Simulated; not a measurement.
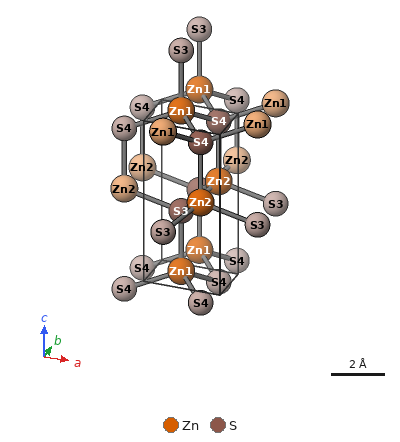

Figure 1. The input geometry (ball-and-stick view of the cell of the calculation, repeated 1 × 2 × 1, seen slightly off an axis; neighbours outside the cell are drawn fainter; atoms are numbered from 1 in the order of the input). An atom can appear more than once, as a periodic image. Near neighbours in the periodic cell (some may lie outside the picture): Zn has 4 S at 2.36 Å; S has 4 Zn at 2.36 Å.

**Single-point calculation of ZnS**

- system: ZnS (P6₃mc, 4 atoms in the cell)
- method: DFT, PBE, plane waves, PAW, no spin polarisation

The structure derives from an entry of the Crystallography Open Database. Figures and captions count atoms from 1; the log counts them from 0 in places.

## The input
```yaml
crystal:
  lattice:
    - [3.845747278814, 0.0, 0.0]
    - [-1.922873639407, 3.330514839988, 0.0]
    - [0.0, 0.0, 6.3043756767]
  atoms:
    - { symbol: Zn, position: [0.3333333333333, 0.6666666666667, 0.0052019376] }
    - { symbol: Zn, position: [0.6666666666667, 0.3333333333333, 0.5052019376] }
    - { symbol: S, position: [0.3333333333333, 0.6666666666667, 0.3797980624] }
    - { symbol: S, position: [0.6666666666667, 0.3333333333333, 0.8797980624] }
basis:
  ecutwfc: 420
  ecutrho_ratio: 4
kpoints:
  mp_grid: { grid: [10, 10, 6], shift: [0.5, 0.5, 0.5] }
hamiltonian:
  xc: pbe
scf:
  occupations: { method: gaussian, width: 0.05 }
output:
  forces: true
  stress: true
  write_density: true
  write_potential: true
  elf: true
  volumetric_format: npy
```

Run as:
```bash
dft run input.yaml --threads 4 --pin off --max-ram 7168MiB --backend cpu --events-out ev --progress --plain --runs-dir out
```

## Output
```
Warning: crystal.symmetry: narrowed to the stabiliser of the k-point mesh — unitary ops 12 → 4; excluded 8 operations that carry a point of the 10×10×6 mesh (shift [0.5, 0.5, 0.5]) off the mesh (the run samples exactly the mesh kpoints.mp_grid names, as under crystal.symmetry.detect: false, and its converged state has the mesh's symmetry, not the crystal's; ε∞, the Born charges and the force constants of a linear response (`dielectric:` by the response, `phonons.method: dfpt`) are averaged over those of the crystal's operations that the state keeps within a tolerance, where `mesh_tensors`, `unaveraged_element` or `gamma_mean_max_change_ev_ang2` stands beside them; a row that `dielectric.field_direction` solves alone is averaged likewise, with nothing beside; a Γ-centred mesh of equal divisions is mapped onto itself by every operation and keeps the whole group, as does a half-shifted one under kpoints.further_shifts: images)
Engine: dft, aarch64-unknown-linux-gnu
Pseudopotentials: kind: paw
Pseudopotential: Zn, paw, valence charge 12, recommended cutoff 420 eV (normal), Zn.paw
Pseudopotential: S, paw, valence charge 6, recommended cutoff 420 eV (normal), S.paw
Functional definition: PBE
  parameter kappa = 0.804
  parameter beta = 0.06672455060314922
  exchange = pbe_x(kappa = kappa, mu = beta*pi^2/3)
  correlation = pbe_c(beta = beta)
Crystal: 4 atoms, lattice volume = 80.748 Å³
Basis set: ecut = 420 eV, 1581 PW (Γ), exchange–correlation on 54×54×90 points (8 copies of the dense FFT grid, shifted against one another)
Bands: 22, of which v1, the nominal top of the filled ones, is band 18 counted from 1 (17 counted from 0)
Symmetry: 4 space group operations
k-points: 90 of 600 (time reversal used)
Non-local potential: Zn, projectors of the file, l = 0: 2, l = 1: 2, l = 2: 3, l = 3: 1
Non-local potential: S, projectors of the file, l = 0: 2, l = 1: 2, l = 2: 2
PAW form: soft (Blöchl's): semilocal exchange-correlation on the pseudo side does not see the compensation charge
PAW one-centre angular grid: Zn, 590 points (default); XC on 64 Gauss nodes
PAW one-centre angular grid: S, 110 points (default); XC on 64 Gauss nodes
Initial density: superposition of atomic densities (neutral atoms: chi_scale 0, normalization atom), corrected by the library's trained network
Initial wavefunctions: pseudopotential atomic-orbital guess
Functional: x = pbe(κ = 0.804, μ = 0.2195149727645171), c = pbe(β = 0.06672455060314922)
SCF iter   1: F=—  HF=-8445.457034 eV  |F-HF|=—  |Δ(HF+E_count)|=         —  Δρ=5.21e-4  dr2=2.55e-4  ethr=1.77e-3  ⟨swp⟩=5.7  Hψ=9246  notcnv=0
preconditioner: auto → Resta (q_TF=auto, 2.385 Å⁻¹)  ε∞=6.5  [insulator: Δε(μ)=2.420 eV  Ē_g=10.532 eV  σ=0.050 eV  W_gap=1.00  n_scr=22 (ndim 8)  ℏωp=24.8 eV  f_vac=0.041  D(μ)=0.00/eV (n_scr^D=0)  ε∞_Penn≈6.5]
SCF iter   2: F=—  HF=-8445.457505 eV  |F-HF|=—  |Δ(HF+E_count)|=   4.71e-4  Δρ=4.23e-4  dr2=1.25e-4  ethr=7.07e-7  ⟨swp⟩=2.9  Hψ=4725  notcnv=0
SCF iter   3: F=—  HF=-8445.457588 eV  |F-HF|=—  |Δ(HF+E_count)|=   8.33e-5  Δρ=1.98e-4  dr2=1.91e-5  ethr=3.46e-7  ⟨swp⟩=2.0  Hψ=3519  notcnv=0
SCF iter   4: F=—  HF=-8445.457523 eV  |F-HF|=—  |Δ(HF+E_count)|=   6.56e-5  Δρ=7.33e-5  dr2=4.51e-6  ethr=5.32e-8  ⟨swp⟩=2.0  Hψ=3430  notcnv=0
SCF iter   5: F=—  HF=-8445.457522 eV  |F-HF|=—  |Δ(HF+E_count)|=   3.55e-7  Δρ=2.82e-5  dr2=6.48e-7  ethr=1.25e-8  ⟨swp⟩=2.0  Hψ=2542  notcnv=0
SCF iter   6: F=-8445.457523 eV  HF=-8445.457523 eV  |F-HF|=3.77e-8  |Δ(HF+E_count)|=   8.20e-7  Δρ=1.05e-5  dr2=7.94e-8  ethr=2.78e-10  ⟨swp⟩=6.0  Hψ=13783  notcnv=0
SCF 1 converged in 6 iterations: F = -8445.457523 eV  dr2 = 7.94e-8
  greatest PAW one-centre occupation: 0.984 electrons in one spin orbital (limit 2), on the Zn atom at site 0 (counted from 0), in its partial waves of l = 2
SCF converged after 6 iterations
Free energy (F): -8445.457523 eV
Harris-Foulkes:  -8445.457523 eV  (|F-HF|=3.77e-8)
Internal energy: -8445.457523 eV  (E = F + TS)
E sigma→0 (E₀):  -8445.457523 eV
Fermi energy:    6.682957 eV
--- Per-component energies (eV) ---
  E_band       = 2.330200
  E_kinetic    = 475.621686
  E_local      = -4117.928427  (includes V_loc(G=0)·N_el)
  E_nonlocal   = 1285.946492
  E_hartree    = 1721.376256
  E_xc         = -468.197429
  E_vxc        = -278.299910  (∫ρ·V_xc dr)
  E_paw        = -4857.650539  (= ΣΔE_a)
  E_vpaw       = -805.760542  (= ΣTr[D̂ρ^β])
  E_aug_tail   = -0.000705  (compensation charges beyond the density's cutoff)
  E_ewald      = -2484.624857
  E_smearing   = -0.000000  (= −TS)
  E_closure    = 0.000000  (closes the sum)
  Σ components = -8445.457523   (vs F -8445.457523, Δ=0.00e0)
--- Forces (eV/Å), atoms counted from 1 ---
  atom   1  Zn     0.00000150    -0.00000087     0.00041727
  atom   2  Zn    -0.00000150     0.00000087     0.00041727
  atom   3  S     -0.00000038     0.00000022    -0.00042984
  atom   4  S      0.00000038    -0.00000022    -0.00042984
  max |Σ_I F_I| component: 2.51e-5 eV/Å
--- Stress (GPa, compression-positive) ---
       -0.019838       0.000294       0.000000
        0.000294      -0.019499       0.000000
        0.000000       0.000000       0.012798
  P = ⅓ Tr σ = -0.0088 GPa (-0.088 kbar)
--- Band table (eV; the first three rows and the last of 90) ---
  k-point 0: bands = ["-7.4389", "-6.6000", "-0.7423", "-0.7264", "-0.7219", "-0.6509", "-0.6417", "-0.3169", "-0.3124", "-0.2843", "-0.2393", "-0.1495", "0.5667", "4.2775", "4.5330", "4.9291", "5.3420", "5.4221", "8.1466", "8.9478", "11.5639", "11.9626"]
  k-point 1: bands = ["-7.3403", "-6.7289", "-0.7494", "-0.7156", "-0.7142", "-0.6661", "-0.6554", "-0.4958", "-0.3036", "-0.3000", "-0.2469", "-0.2383", "1.2725", "4.1889", "4.3978", "4.6546", "5.1619", "5.2934", "8.7814", "9.0733", "11.4718", "12.0476"]
  k-point 2: bands = ["-7.1609", "-6.9381", "-0.7406", "-0.7018", "-0.6970", "-0.6945", "-0.6764", "-0.6511", "-0.2823", "-0.2812", "-0.2617", "-0.2597", "2.1882", "3.2009", "4.6175", "4.8342", "4.9064", "5.0803", "9.2680", "9.2886", "11.4449", "11.9001"]
  k-point 89: bands = ["-6.5224", "-6.4329", "-0.7307", "-0.6944", "-0.5694", "-0.5222", "-0.4546", "-0.4217", "-0.2453", "-0.2342", "-0.1392", "-0.0819", "0.7709", "0.9988", "3.6296", "3.8277", "4.1443", "4.1552", "8.9043", "9.2769", "10.7279", "10.9656"]
```

## File rho_z.tsv
```
# z_ang	rho[e/angstrom^3]
# format = dft-planar-average/11
# lattice	3.845747279	0.000000000	0.000000000
# lattice	-1.922873639	3.330514840	0.000000000
# lattice	0.000000000	0.000000000	6.304375677
# sites	4
# site	30	0.000000000	2.220343227	0.032794969
# site	30	1.922873639	1.110171613	3.184982807
# site	16	0.000000000	2.220343227	2.394389667
# site	16	1.922873639	1.110171613	5.546577505
0.000000	1.394260e0
0.140097	1.236793e0
0.280194	8.179129e-1
0.420292	4.527816e-1
0.560389	2.523587e-1
0.700486	1.591099e-1
0.840583	1.140128e-1
0.980681	9.422900e-2
1.120778	9.146771e-2
1.260875	1.014367e-1
1.400972	1.230103e-1
1.541070	1.561815e-1
1.681167	1.989123e-1
1.821264	2.449484e-1
1.961361	2.857835e-1
2.101459	3.172832e-1
2.241556	3.450863e-1
2.381653	3.811660e-1
2.521750	4.346649e-1
2.661848	5.204230e-1
2.801945	6.884257e-1
2.942042	9.919027e-1
3.082139	1.319284e0
3.222236	1.366132e0
3.362334	1.038544e0
3.502431	6.152942e-1
3.642528	3.341791e-1
3.782625	1.969936e-1
3.922723	1.326011e-1
4.062820	1.015791e-1
4.202917	9.108597e-2
4.343014	9.497745e-2
4.483112	1.107769e-1
4.623209	1.381765e-1
4.763306	1.766510e-1
4.903403	2.220467e-1
5.043501	2.664804e-1
5.183598	3.025793e-1
5.323695	3.309448e-1
5.463792	3.613762e-1
5.603889	4.052993e-1
5.743987	4.714439e-1
5.884084	5.895245e-1
6.024181	8.239003e-1
6.164278	1.170286e0
```

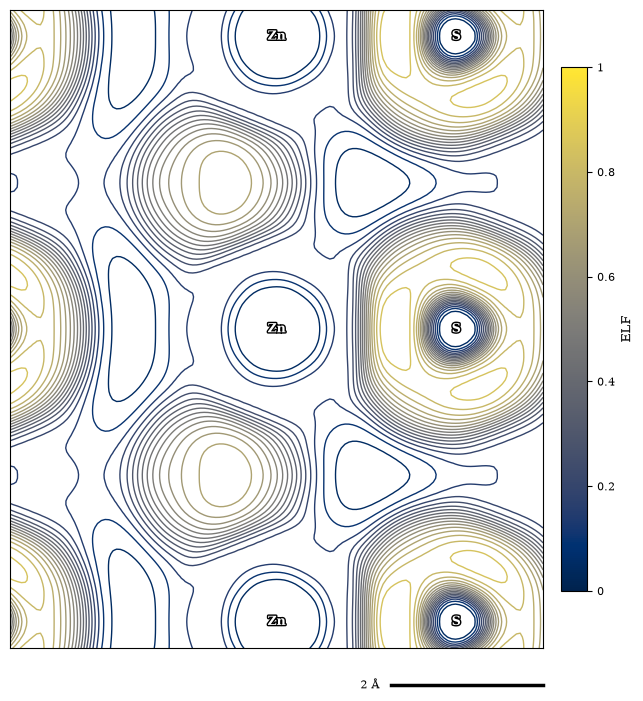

Figure 2. Electron localisation function on the (11̄0) plane of the conventional cell. The section cuts through Zn and S sites. Zn–S (2.36 Å): the ELF is about 0.55 at the midpoint. The fields are those of the smooth PAW valence density.

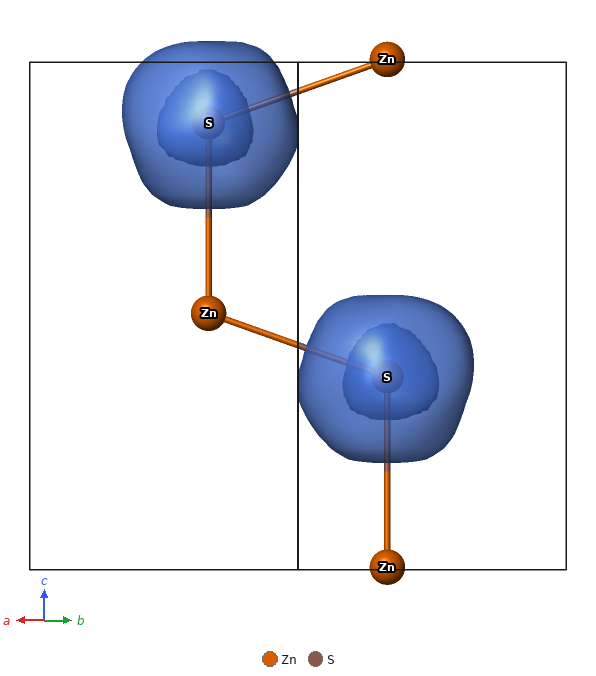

Figure 3. Isosurface of the electron localisation function at 0.75 (blue), seen along [110]. Core shells and regions of very low density are left out. Sticks mark near contacts. The outline is the cell set on symmetry axes. Values along the shortest contacts: Zn–S (2.36 Å): the ELF is about 0.55 at the midpoint.

## Key numbers

- outcome: converged
- space group (tolerance 0.01 Å): P6₃mc (186)
- electrons treated: 36
- free energy: −8445.4575 eV
- Fermi energy: 6.683 eV
- gap on the k-point mesh: 2.42 eV
- pressure: −0.01 GPa
- largest force (length of the vector): under 0.001 eV/Å
- hardware: 4 threads of Arm Neoverse V2, 24 GiB of memory available, shared host
- wall time: 4.2 s (CPU time 16 s)
- peak memory: 0.42 GiB

## Notes

Settings chosen away from the usual ones: kpoints.mp_grid.shift = [0.5, 0.5, 0.5]. The program warns: the k-point mesh lowers the symmetry that the run can use.
